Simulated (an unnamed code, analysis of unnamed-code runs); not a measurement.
# V_O (+1) in a 56-atom cell of Na2WO4 (Fd-3m)

One charge state (+1) of a vacancy in Na2WO4 (Fd-3m), run in a cell of 56 host atoms with 1 O taken out.

Calculated with the unnamed code; plane-wave PAW DFT, PBEsol; relaxation and single points of a defect supercell at fixed charge in a uniform background.

## (1) Set-up

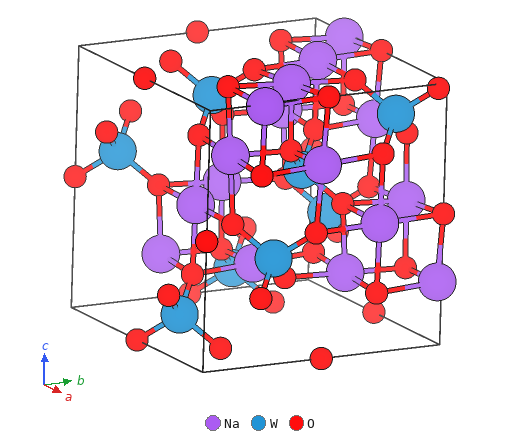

The starting structure, seen slightly off an axis (sodium purple, tungsten blue, oxygen red). Bonds to atoms that aren't drawn are left out. Some periodic images of atoms are drawn too.

The cell holds 55 atoms: 16 Na, 8 W and 31 O. Its edges and angles: a = 9.109 Å, b = 9.109 Å, c = 9.109 Å, α = 90.0°, β = 90.0°, γ = 90.0°. It derives from Na2WO4 (space group Fd-3m). Nearest the centre at fractional (0.387, 0.387, 0.387): W24 at 1.79 Å, Na1 at 2.39 Å, Na9 at 2.39 Å, Na5 at 2.39 Å, O42 at 2.92 Å, O52 at 2.92 Å, O47 at 2.92 Å, O25 at 3.23 Å. The cell carries charge +1.

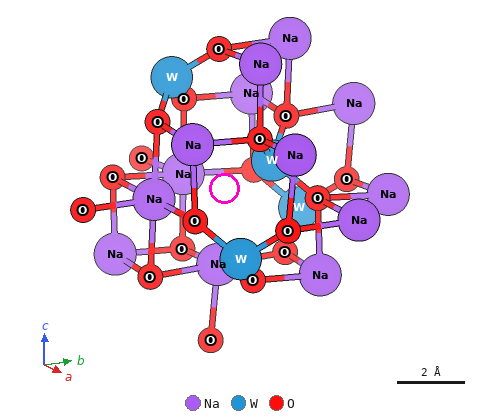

The atoms within 5 Å of the centre. A ring marks the centre wherever it is empty.

Known beforehand: the electronic dielectric constant, 2.87, and the static one, 6.09, from a response run on this crystal (DFPT, PBEsol) at that run's own cell.

The cell's shortest repeat is 9.1 Å.

The run is spin-polarised, with the moment locked to 1 μB.

## (2) Geometry, PBEsol

Random displacements of about 0.05 Å break the site symmetry at the start, so that the relaxation can reach a distorted minimum if there is one. Forces are taken at the zone centre alone. The cell holds 1 electron fewer than the neutral one, with a uniform background that keeps it neutral on the whole. The electron count is odd, so at least one spin is unpaired; this run locks the moment at 1 μB.

The input, qp1_M1.relax_smeared/input.yaml:

```yaml
crystal:
  lattice:
    - [9.1091061, 0.0, 0.0]
    - [0.0, 9.1091061, 0.0]
    - [0.0, 0.0, 9.1091061]
  atoms:
    - { symbol: Na, position: [0.125, 0.375, 0.375] }
    - { symbol: Na, position: [0.125, 0.875, 0.875] }
    - { symbol: Na, position: [0.625, 0.375, 0.875] }
    - { symbol: Na, position: [0.625, 0.875, 0.375] }
    - { symbol: Na, position: [0.375, 0.125, 0.375] }
    - { symbol: Na, position: [0.375, 0.625, 0.875] }
    - { symbol: Na, position: [0.875, 0.125, 0.875] }
    - { symbol: Na, position: [0.875, 0.625, 0.375] }
    - { symbol: Na, position: [0.375, 0.375, 0.125] }
    - { symbol: Na, position: [0.375, 0.875, 0.625] }
    - { symbol: Na, position: [0.875, 0.375, 0.625] }
    - { symbol: Na, position: [0.875, 0.875, 0.125] }
    - { symbol: Na, position: [0.125, 0.125, 0.125] }
    - { symbol: Na, position: [0.125, 0.625, 0.625] }
    - { symbol: Na, position: [0.625, 0.125, 0.625] }
    - { symbol: Na, position: [0.625, 0.625, 0.125] }
    - { symbol: W, position: [0.25, 0.25, 0.75] }
    - { symbol: W, position: [0.25, 0.75, 0.25] }
    - { symbol: W, position: [0.75, 0.25, 0.25] }
    - { symbol: W, position: [0.75, 0.75, 0.75] }
    - { symbol: W, position: [0.0, 0.0, 0.5] }
    - { symbol: W, position: [0.0, 0.5, 0.0] }
    - { symbol: W, position: [0.5, 0.0, 0.0] }
    - { symbol: W, position: [0.5, 0.5, 0.5] }
    - { symbol: O, position: [0.36328797, 0.13671203, 0.63671203] }
    - { symbol: O, position: [0.36328797, 0.63671203, 0.13671203] }
    - { symbol: O, position: [0.86328797, 0.13671203, 0.13671203] }
    - { symbol: O, position: [0.86328797, 0.63671203, 0.63671203] }
    - { symbol: O, position: [0.13671203, 0.36328797, 0.63671203] }
    - { symbol: O, position: [0.13671203, 0.86328797, 0.13671203] }
    - { symbol: O, position: [0.63671203, 0.36328797, 0.13671203] }
    - { symbol: O, position: [0.63671203, 0.86328797, 0.63671203] }
    - { symbol: O, position: [0.13671203, 0.13671203, 0.86328797] }
    - { symbol: O, position: [0.13671203, 0.63671203, 0.36328797] }
    - { symbol: O, position: [0.63671203, 0.13671203, 0.36328797] }
    - { symbol: O, position: [0.63671203, 0.63671203, 0.86328797] }
    - { symbol: O, position: [0.36328797, 0.36328797, 0.86328797] }
    - { symbol: O, position: [0.36328797, 0.86328797, 0.36328797] }
    - { symbol: O, position: [0.86328797, 0.36328797, 0.36328797] }
    - { symbol: O, position: [0.86328797, 0.86328797, 0.86328797] }
    - { symbol: O, position: [0.38671203, 0.11328797, 0.11328797] }
    - { symbol: O, position: [0.38671203, 0.61328797, 0.61328797] }
    - { symbol: O, position: [0.88671203, 0.11328797, 0.61328797] }
    - { symbol: O, position: [0.88671203, 0.61328797, 0.11328797] }
    - { symbol: O, position: [0.11328797, 0.38671203, 0.11328797] }
    - { symbol: O, position: [0.11328797, 0.88671203, 0.61328797] }
    - { symbol: O, position: [0.61328797, 0.38671203, 0.61328797] }
    - { symbol: O, position: [0.61328797, 0.88671203, 0.11328797] }
    - { symbol: O, position: [0.11328797, 0.11328797, 0.38671203] }
    - { symbol: O, position: [0.11328797, 0.61328797, 0.88671203] }
    - { symbol: O, position: [0.61328797, 0.11328797, 0.88671203] }
    - { symbol: O, position: [0.61328797, 0.61328797, 0.38671203] }
    - { symbol: O, position: [0.38671203, 0.38671203, 0.38671203] }
    - { symbol: O, position: [0.38671203, 0.88671203, 0.88671203] }
    - { symbol: O, position: [0.88671203, 0.38671203, 0.88671203] }
    - { symbol: O, position: [0.88671203, 0.88671203, 0.38671203] }
  supercell: [1, 1, 1]
  defects: [{ vacancy: 52 }]
total_charge: 1
basis:
  ecutwfc: 420
  xc_grid: 2
hamiltonian:
  xc: pbesol
kpoints:
  mp_grid: { grid: [1, 1, 1] }
magnetization:
  spin_polarized: true
  initial_magnetization: 1
  spin_locking: { lock_magnetization: hard }
scf:
  occupations: { method: fermi_dirac, width: 0.01 }
  max_iter: 60
output:
  forces: true
  charged_corrections: { epsilon: 2.87, static_epsilon: 6.09 }
relax:
  f_tol: 0.01
  max_steps: 80
  random_displacement: { amplitude: 0.05, seed: 7 }
checkpoint:
  write: "../qp1_M1.relax_smeared.run"
  compress: false
  write_wavefunctions: true
  write_every: 100000
```

The run is started by

```console
> dft run input.yaml --threads 4 --pin off --max-ram 7536MiB --backend cpu --events-out ev --progress --plain --runs-dir out
```

Numbers of over 12 decimals in the logs are rounded to 6 here.

What it wrote:

```text
[... repeated set-up lines and file paths are left out, and long positions are rounded to six places ...]
Engine: dft, x86_64-unknown-linux-gnu
Pseudopotentials: kind: paw
Pseudopotential: Na, paw, valence charge 9, recommended cutoff 420 eV (normal), Na.paw
Pseudopotential: W, paw, valence charge 14, recommended cutoff 420 eV (normal), W.paw
Pseudopotential: O, paw, valence charge 6, recommended cutoff 420 eV (normal), O.paw
Functional definition: PBEsol
  exchange = pbesol_x
  correlation = pbesol_c
Crystal: 55 atoms, lattice volume = 755.835 Å³
Basis set: ecut = 420 eV, 14771 PW (Γ), exchange–correlation on 128×128×128 points (8 copies of the dense FFT grid, shifted against one another)
Bands: 276, of which v1, the nominal top of the filled ones, is band 221 counted from 1 (220 counted from 0)
Symmetry: 1 space group operations
k-points: 1
Non-local potential: Na, projectors of the file, l = 0: 3, l = 1: 2, l = 2: 1
Non-local potential: W, projectors of the file, l = 0: 3, l = 1: 2, l = 2: 2, l = 3: 1
Non-local potential: O, projectors of the file, l = 0: 2, l = 1: 2, l = 2: 1
PAW form: soft (Blöchl's): semilocal exchange-correlation on the pseudo side does not see the compensation charge
PAW frozen core: Na, regenerated for the run's functional, and the local potential with it (the file was generated under x = pbe(κ = 0.804, μ = 0.219515), c = pbe(β = 0.066725))
PAW frozen core: W, regenerated for the run's functional, and the local potential with it (the file was generated under x = pbe(κ = 0.804, μ = 0.219515), c = pbe(β = 0.066725))
PAW frozen core: O, regenerated for the run's functional, and the local potential with it (the file was generated under x = pbe(κ = 0.804, μ = 0.219515), c = pbe(β = 0.066725))
PAW one-centre angular grid: Na, 110 points (default); XC on 64 Gauss nodes
PAW one-centre angular grid: W, 590 points (default); XC on 64 Gauss nodes
PAW one-centre angular grid: O, 110 points (default); XC on 64 Gauss nodes
Initial density: superposition of atomic densities (chi_scale 0.1, normalization cell, long waves kept (reshape's long-wave potential 0.29 eV rms))
Starting moments: Σ|m| = 1 μB on 55 of 55 sites
Initial wavefunctions: pseudopotential atomic-orbital guess
Functional: x = pbesol(κ = 0.804, μ = 0.123457), c = pbesol(β = 0.046)
SCF iter   1: F=—  HF=-123062.420809 eV  |F-HF|=—  |Δ(HF+E_count)|=         —  Δρ=4.59e-2 (↑4.57e-2 ↓4.59e-2)  dr2=9.83e1  dr2_m=4.14e-2  M=1.000 μB ∫|m|=1.015 μB  β_m=0.30  ethr=3.10e-3  ⟨swp⟩=6.0  Hψ=1918  notcnv=0
preconditioner: auto → Resta (q_TF=auto, 2.494 Å⁻¹)  ε∞=4.4  [insulator: Δε(μ)=0.191 eV  Ē_g=11.642 eV  σ=0.010 eV  W_gap=1.00  n_scr=202 (ndim 8)  ℏωp=21.3 eV  f_vac=0.000  D(μ)=0.02/eV (n_scr^D=0)  ε∞_Penn≈4.4]
spin=Collinear: Resta preconditioning applied to the charge; magnetization (m = ρ↑ − ρ↓) channel mixes plain (no charge-response kernel on spin).
SCF iter   2: F=—  HF=-123073.735478 eV  |F-HF|=—  |Δ(HF+E_count)|=    1.13e1  Δρ=3.06e-2 (↑3.02e-2 ↓3.06e-2)  dr2=4.70e1  dr2_m=4.04e-2  M=1.000 μB ∫|m|=1.027 μB  β_m=0.59  ethr=3.10e-3  ⟨swp⟩=3.0  Hψ=992  notcnv=0  defer=102
SCF iter   3: F=—  HF=-123095.125450 eV  |F-HF|=—  |Δ(HF+E_count)|=    2.14e1  Δρ=8.32e-3 (↑8.32e-3 ↓8.13e-3)  dr2=3.66e0  dr2_m=1.54e-2  M=1.000 μB ∫|m|=1.039 μB  β_m=0.73  ethr=3.10e-3  ⟨swp⟩=4.0  Hψ=997  notcnv=0  defer=102
SCF iter   4: F=—  HF=-123094.105400 eV  |F-HF|=—  |Δ(HF+E_count)|=    1.02e0  Δρ=2.88e-3 (↑2.88e-3 ↓2.67e-3)  dr2=3.30e-1  dr2_m=1.62e-3  M=1.000 μB ∫|m|=1.044 μB  β_m=0.79  ethr=8.30e-4  ⟨swp⟩=3.5  Hψ=810  notcnv=0  defer=102
SCF iter   5: F=—  HF=-123094.318375 eV  |F-HF|=—  |Δ(HF+E_count)|=   2.13e-1  Δρ=1.37e-3 (↑1.37e-3 ↓1.30e-3)  dr2=6.13e-2  dr2_m=4.82e-4  M=1.000 μB ∫|m|=1.052 μB  β_m=0.89  ethr=7.49e-5  ⟨swp⟩=3.0  Hψ=961  notcnv=0  defer=102
SCF iter   6: F=—  HF=-123094.316080 eV  |F-HF|=—  |Δ(HF+E_count)|=         —  Δρ=6.97e-4 (↑5.70e-4 ↓6.97e-4)  dr2=1.09e-2  dr2_m=1.66e-4  M=1.000 μB ∫|m|=1.073 μB  β_m=0.89  ethr=1.39e-5  ⟨swp⟩=3.0  Hψ=890  notcnv=0  defer=102
SCF iter   7: F=—  HF=-123094.325509 eV  |F-HF|=—  |Δ(HF+E_count)|=   9.43e-3  Δρ=2.45e-4 (↑2.45e-4 ↓2.14e-4)  dr2=1.16e-3  dr2_m=2.51e-5  M=1.000 μB ∫|m|=1.076 μB  β_m=0.83  ethr=2.47e-6  ⟨swp⟩=3.5  Hψ=888  notcnv=0  defer=102
SCF iter   8: F=—  HF=-123094.325769 eV  |F-HF|=—  |Δ(HF+E_count)|=   2.61e-4  Δρ=6.51e-5 (↑6.07e-5 ↓6.51e-5)  dr2=1.42e-4  dr2_m=5.57e-6  M=1.000 μB ∫|m|=1.077 μB  β_m=0.91  ethr=2.62e-7  ⟨swp⟩=2.0  Hψ=809  notcnv=0  defer=102
SCF iter   9: F=—  HF=-123094.325829 eV  |F-HF|=—  |Δ(HF+E_count)|=   5.98e-5  Δρ=2.69e-5 (↑2.50e-5 ↓2.69e-5)  dr2=2.46e-5  dr2_m=1.94e-7  M=1.000 μB ∫|m|=1.077 μB  β_m=0.89  ethr=3.23e-8  ⟨swp⟩=2.0  Hψ=928  notcnv=0  defer=102
SCF iter  10: F=—  HF=-123094.325833 eV  |F-HF|=—  |Δ(HF+E_count)|=   3.54e-6  Δρ=9.18e-6 (↑9.11e-6 ↓9.18e-6)  dr2=4.28e-6  dr2_m=7.50e-9  M=1.000 μB ∫|m|=1.077 μB  β_m=0.95  ethr=5.58e-9  ⟨swp⟩=2.0  Hψ=897  notcnv=0  defer=102
SCF iter  11: F=—  HF=-123094.325834 eV  |F-HF|=—  |Δ(HF+E_count)|=   6.84e-7  Δρ=4.43e-6 (↑4.43e-6 ↓4.10e-6)  dr2=7.78e-7  dr2_m=1.19e-9  M=1.000 μB ∫|m|=1.077 μB  β_m=0.95  ethr=9.72e-10  ⟨swp⟩=2.0  Hψ=897  notcnv=0  defer=102
SCF iter  12: F=-123094.325834 eV  HF=-123094.325834 eV  |F-HF|=8.82e-9  |Δ(HF+E_count)|=   2.00e-7  Δρ=1.18e-6 (↑1.15e-6 ↓1.18e-6)  dr2=5.29e-8  dr2_m=3.57e-10  M=1.000 μB ∫|m|=1.077 μB  ethr=1.76e-10  ⟨swp⟩=1.0  Hψ=1499  notcnv=0
SCF 1 converged in 12 iterations: F = -123094.325834 eV  dr2 = 5.29e-8
  greatest PAW one-centre occupation: 1.000 electrons in one spin orbital (limit 2), on the W atom at site 23 (counted from 0), in its partial waves of l = 0
relax step   1: F+E_penalty+E_count = -123094.32583374 eV  Δ(F+E_penalty+E_count) = +0.000e0 eV  max|allowed force component| = 4.320e0 eV/Å  Δτ_max = 0.0000 Å  (12 SCF iters, dr2 threshold 2.50e-6 eV, accepted)
[... the SCF cycles and remarks between the steps are left out from here to the last step ...]
relax step   2: F+E_penalty+E_count = -123095.98222458 eV  Δ(F+E_penalty+E_count) = -1.656e0 eV  max|allowed force component| = 5.282e-1 eV/Å  Δτ_max = 0.1947 Å  (8 SCF iters, dr2 threshold 1.00e-4 eV, accepted)
relax step   3: F+E_penalty+E_count = -123096.14120067 eV  Δ(F+E_penalty+E_count) = -1.590e-1 eV  max|allowed force component| = 2.101e-1 eV/Å  Δτ_max = 0.0953 Å  (7 SCF iters, dr2 threshold 1.74e-5 eV, accepted)
relax step   4: F+E_penalty+E_count = -123096.17929594 eV  Δ(F+E_penalty+E_count) = -3.810e-2 eV  max|allowed force component| = 7.653e-2 eV/Å  Δτ_max = 0.0476 Å  (7 SCF iters, dr2 threshold 2.76e-6 eV, accepted)
relax step   5: F+E_penalty+E_count = -123096.18440315 eV  Δ(F+E_penalty+E_count) = -5.107e-3 eV  max|allowed force component| = 5.616e-3 eV/Å  Δτ_max = 0.0242 Å  (7 SCF iters, dr2 threshold 7.77e-7 eV, accepted)
iter 1 solved again at ethr=7.72e-12 eV; its pass at ethr=3.10e-3 eV (dr2=3.40e-8 eV) is discarded
SCF iter   1: F=—  HF=-123096.184403 eV  |F-HF|=—  |Δ(HF+E_count)|=         —  Δρ=1.06e-6 (↑1.05e-6 ↓1.06e-6)  dr2=3.37e-8  dr2_m=5.18e-11  M=1.000 μB ∫|m|=1.121 μB  β_m=0.65  ethr=7.72e-12  ⟨swp⟩=1.0  Hψ=1502  notcnv=0  defer=98
SCF iter   2: F=-123096.184403 eV  HF=-123096.184403 eV  |F-HF|=2.91e-11  |Δ(HF+E_count)|=   1.00e-8  Δρ=5.55e-7 (↑5.55e-7 ↓5.12e-7)  dr2=1.20e-8  dr2_m=1.36e-11  M=1.000 μB ∫|m|=1.121 μB  ethr=7.64e-12  ⟨swp⟩=1.0  Hψ=1361  notcnv=0
SCF 6 converged in 2 iterations: F = -123096.184403 eV  dr2 = 1.20e-8
relax step   6: F+E_penalty+E_count = -123096.18440318 eV  Δ(F+E_penalty+E_count) = -2.602e-8 eV  max|allowed force component| = 5.620e-3 eV/Å  Δτ_max = 0.0000 Å  (2 SCF iters, accepted)
NSCF: frozen V_eff on 1 k-points
the band table was solved once a step of the walk had ended and its energy, with any forces and stress, was formed, with the checks that follow a solve (2055 applications of the Hamiltonian). They found nothing against the state; [...]
SCF converged after 2 iterations
Magnetization: 1.0000 μB (221.0000 up, 220.0000 down)
Absolute magnetization: 1.1224 μB (∫|ρ↑−ρ↓|, with the PAW one-centre terms)
Spin contamination: 0.0044 ħ² per cell (⟨S²⟩ above its minimum at these occupations)
Per-site moments (μB) at R_I (Å): [(0.000491936, 0.942024), (-1.3264386395415166e-5, 0.978125), (8.643896452960826e-5, 0.973157), [... 52 left out ...]
Free energy (F): -123096.184403 eV
Harris-Foulkes:  -123096.184403 eV  (|F-HF|=2.91e-11)
Internal energy: -123096.184403 eV  (E = F + TS)
E sigma→0 (E₀):  -123096.184403 eV
Fermi energy:    6.019575 (↑ 6.687064, ↓ 5.522583) eV
--- Per-component energies (eV) ---
  E_band       = -5829.223158
  E_kinetic    = 10907.515975
  E_local      = -40471.118177  (includes V_loc(G=0)·N_el)
  E_nonlocal   = 3372.510141
  E_hartree    = 14330.085172
  E_xc         = -4968.619631
  E_vxc        = -5564.756291  (∫ρ·V_xc dr)
  E_paw        = -76258.008093  (= ΣΔE_a)
  E_vpaw       = -2733.620682  (= ΣTr[D̂ρ^β])
  E_aug_tail   = 0.076277  (compensation charges beyond the density's cutoff)
  E_ewald      = -30012.369430
  E_core_change = 3.743363  (= ΣΔE_core)
  E_smearing   = -0.000000  (= −TS)
  E_closure    = -0.000000  (closes the sum)
  E_deformation_potential = 14.106564  (in the stress; not in F)
  Σ components = -123096.184403   (vs F -123096.184403, Δ=0.00e0)
--- Forces (eV/Å), atoms counted from 1 ---
  atom   1  Na    -0.00090437     0.00065233    -0.00007847
  atom   2  Na    -0.00047097    -0.00199460    -0.00081382
  [... 2 atoms left out ...]
  atom   5  Na     0.00062142    -0.00062679     0.00097374
  [... 3 atoms left out ...]
  atom   9  Na    -0.00014271     0.00023927    -0.00037709
  [... 14 atoms left out ...]
  atom  24  W      0.00209445     0.00286644     0.00031045
  atom  25  O     -0.00183603     0.00068603    -0.00095089
  atom  26  O     -0.00190837    -0.00191149     0.00019703
  [... 4 atoms left out ...]
  atom  31  O     -0.00088564    -0.00038148     0.00171047
  [... 10 atoms left out ...]
  atom  42  O      0.00206253     0.00283070     0.00339345
  [... 4 atoms left out ...]
  atom  47  O      0.00293785     0.00276033     0.00372355
  [... 4 atoms left out ...]
  atom  52  O      0.00335628     0.00351376     0.00208737
  [... 3 atoms left out ...]
  max |Σ_I F_I| component: 9.84e-5 eV/Å
--- Charged-cell corrections in eV (Makov–Payne, q = +1.000 e, ε = 6.090) ---
  F (periodic)     = -123096.184403  (uncorrected; the corrections below are reported, never added to it)
  E_corr1          = +0.368242  (monopole, q²α_M/2εL)
  F Makov-Payne    = -123095.816161  (F + E_corr1; no measured alignment; for a localised charge, not one spread in a band: unchecked)
  no potential alignment in this run, which stands beside a crystal: run the host's input off dft write-host-input, and read the two finished runs by dft place-levels (neither reads a slab, a wire or a sheet, whose cell leaves a vacuum)
--- Band table (eV) ---
  k-point 0 ↑: bands = ["-69.1630", "-68.5380", "-68.5378", "-68.5377", [... 268 left out ...] "14.1916", "14.3019", "14.3618", "14.3620"]
  k-point 0 ↓: bands = ["-68.9381", "-68.5381", "-68.5380", "-68.5379", [... 268 left out ...] "14.2100", "14.3244", "14.3753", "14.3755"]
--- Relaxed structure (6 steps of the walk, 6 accepted, 0 SCFs on fresh bases) ---
  F+E_penalty+E_count = -123096.18440318 eV   max|allowed force component| = 5.620e-3 eV/Å
  atoms:
    - { symbol: Na, position: [0.102276, 0.368362, 0.368841] }
    - { symbol: Na, position: [0.125259, 0.873939, 0.874325] }
    [... 2 atoms left out ...]
    - { symbol: Na, position: [0.369446, 0.101167, 0.368730] }
    [... 3 atoms left out ...]
    - { symbol: Na, position: [0.369553, 0.368377, 0.101562] }
    [... 14 atoms left out ...]
    - { symbol: W, position: [0.515666, 0.514481, 0.515031] }
    - { symbol: O, position: [0.367331, 0.141106, 0.624509] }
    - { symbol: O, position: [0.367411, 0.624145, 0.141615] }
    [... 4 atoms left out ...]
    - { symbol: O, position: [0.625263, 0.366179, 0.141424] }
    [... 10 atoms left out ...]
    - { symbol: O, position: [0.390951, 0.618340, 0.618859] }
    [... 4 atoms left out ...]
    - { symbol: O, position: [0.619526, 0.389726, 0.618816] }
    [... 4 atoms left out ...]
    - { symbol: O, position: [0.619464, 0.618285, 0.390248] }
    [... 3 atoms left out ...]
```

It took 19 s on 4 threads of AMD EPYC 9R45, shared host; peak memory 1.5 GiB.

Step by step:

| step | energy less that of the first step (eV) | largest force component (eV/Å) |
| --- | --- | --- |
| 1 | 0.0000 | 4.3200 |
| 2 | -1.6564 | 0.5282 |
| 3 | -1.8154 | 0.2101 |
| 4 | -1.8535 | 0.0765 |
| 5 | -1.8586 | 0.0056 |
| 6 | -1.8586 | 0.0056 |

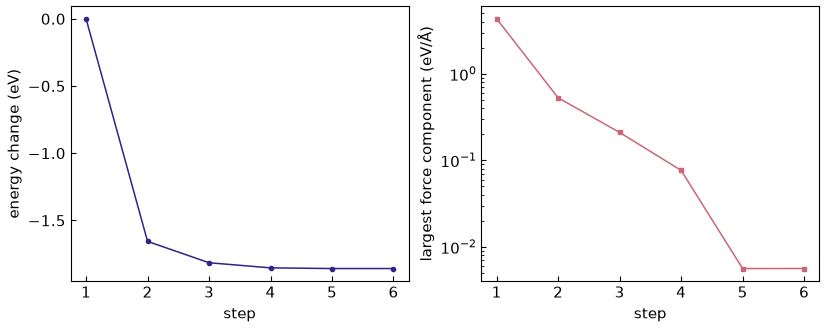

Energy and largest force along the relaxation.

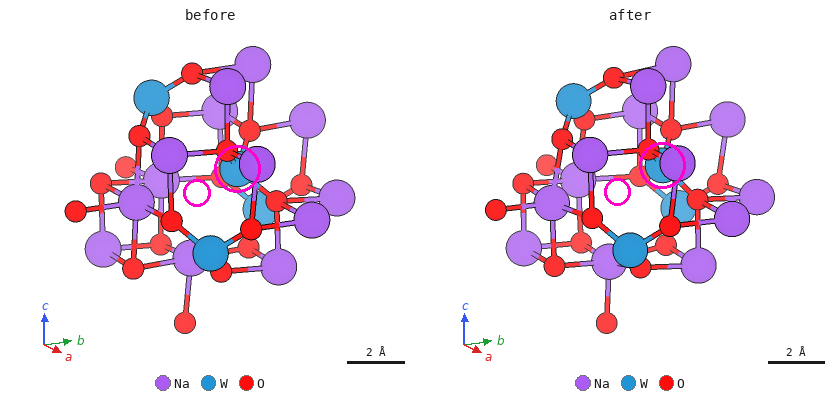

Before and after: the atoms that start within 5 Å of the centre. W24, which moves most, is ringed if it is among them. A ring with no atom in it marks the empty centre.

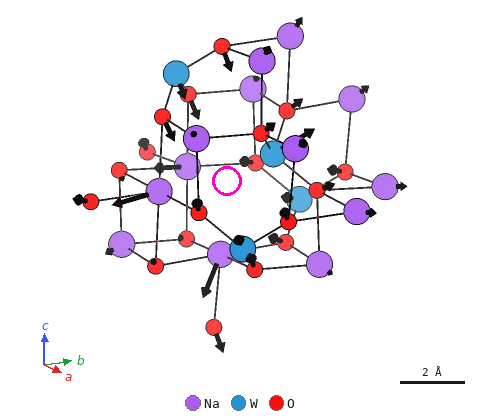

Displacements in the relaxation from the typed sites near the centre, exaggerated, the mean shift taken out; the longest in the cell stands for 0.24 Å. A ring marks the centre wherever it is empty.

The atoms that moved most (Å, from the sites as typed, ahead of the random displacement, the mean shift of all atoms taken out):

| atom | dx | dy | dz | length |
| --- | --- | --- | --- | --- |
| W24 | 0.138 | 0.138 | 0.139 | 0.240 |
| Na5 | -0.055 | -0.211 | -0.055 | 0.225 |
| Na9 | -0.054 | -0.054 | -0.212 | 0.225 |
| Na1 | -0.211 | -0.055 | -0.054 | 0.225 |
| O34 | 0.047 | -0.109 | 0.033 | 0.123 |
| O25 | 0.032 | 0.046 | -0.109 | 0.123 |
| O35 | -0.109 | 0.046 | 0.032 | 0.123 |
| O26 | 0.033 | -0.109 | 0.047 | 0.123 |

The largest force component ends at 0.0056 eV/Å, within the tolerance of 0.01 eV/Å. The energy fell by 1.86 eV, counted from the randomly displaced start.

The atoms nearest to the centre after the run:

| atom | distance (Å) |
| --- | --- |
| W24 | 2.025 |
| Na1 | 2.601 |
| Na9 | 2.608 |
| Na5 | 2.611 |
| O42 | 2.987 |
| O52 | 2.991 |
| O47 | 2.995 |
| O34 | 3.109 |
| O29 | 3.113 |
| O26 | 3.113 |
| O25 | 3.119 |
| O31 | 3.122 |
| O35 | 3.124 |

(Part 1 of 2 ends here.)

[Logs are printed without paths, hosts, clocks, repeated set-up lines and the standing remarks that a program may print on its own settings, such as how far it seeks lower states.]

[Hosts, paths, dates, database ids (printed as entryN), source tags and the programs' standing remarks are cut or masked in the printed files.]

[A defect's name tells the site on which it was built; relaxed atoms can leave that site.]

[For some hosts the program warned that the k-mesh of the response run may be too coarse for force constants and the static dielectric constant; such warnings are not shown here.]
